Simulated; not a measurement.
# Al₃Nb: valence photoemission at five photon energies

Al₃Nb (space group I4/mmm, No. 139); a = 3.834 Å and c = 8.585 Å. Computed with LDA (a plane-wave cutoff of 420 eV and 12 × 12 × 12 k-points); the density of states was taken on 18 × 18 × 18 k-points. Each shell's density of states is weighted with its atomic cross section and its angular factor (unpolarised light, analyser at 90°) and broadened (Gaussian of 0.45 eV, Lorentzian of 0.1 eV growing by 0.08 eV per eV of depth).

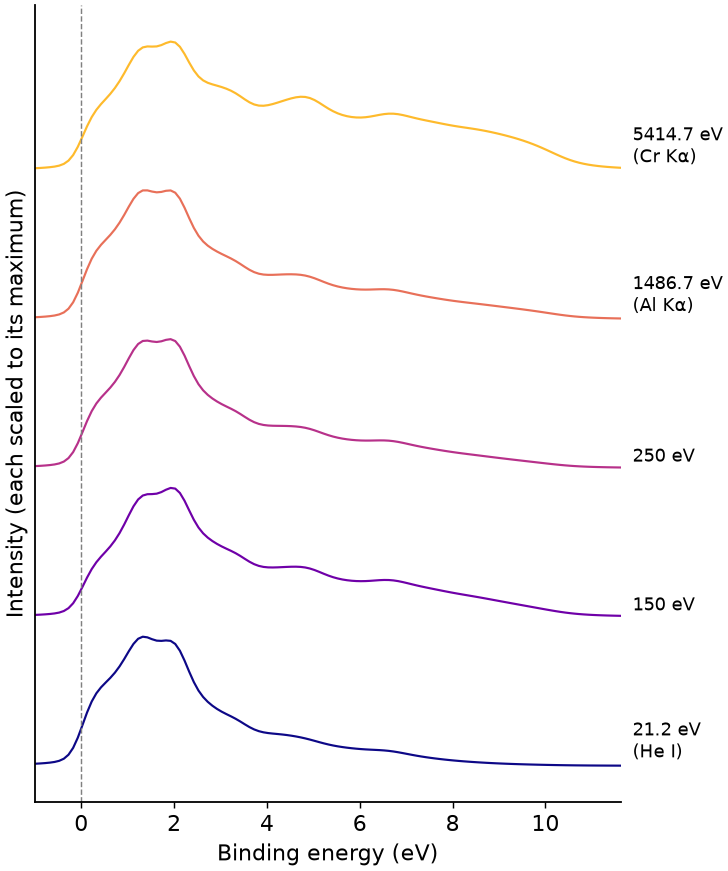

Shares of the plotted intensity:

| photon energy | Nb 4d (%) | Al 3s (%) | Al 3p (%) | Nb 5s (%) |
| --- | --- | --- | --- | --- |
| 21.2 eV (He I) | 97 | 2 | 1 | 0 |
| 150 eV | 48 | 20 | 31 | 1 |
| 250 eV | 68 | 14 | 17 | 1 |
| 1486.7 eV (Al Kα) | 71 | 21 | 5 | 2 |
| 5414.7 eV (Cr Kα) | 45 | 41 | 3 | 11 |

The strongest peak in the plot lies at 1.3 eV for 21.2 eV photons and at 1.9 eV for 150 eV photons. Al 3s gives 2 % of the plotted intensity at 21.2 eV and 41 % at 5414.7 eV.

The levels are Kohn–Sham ones, so measured peaks can lie elsewhere, and satellites and background are missing. The run says nothing on whether this crystal structure is the stable one.

Cost of the run (SCF, states at listed k-points, bands and DOS, LDA, NbAl3, 4 atoms, k-mesh 12×12×12, cutoff 420 eV, dense mesh 18×18×18): 9.3 s of wall time on 4 threads of Arm Neoverse V1, shared host.
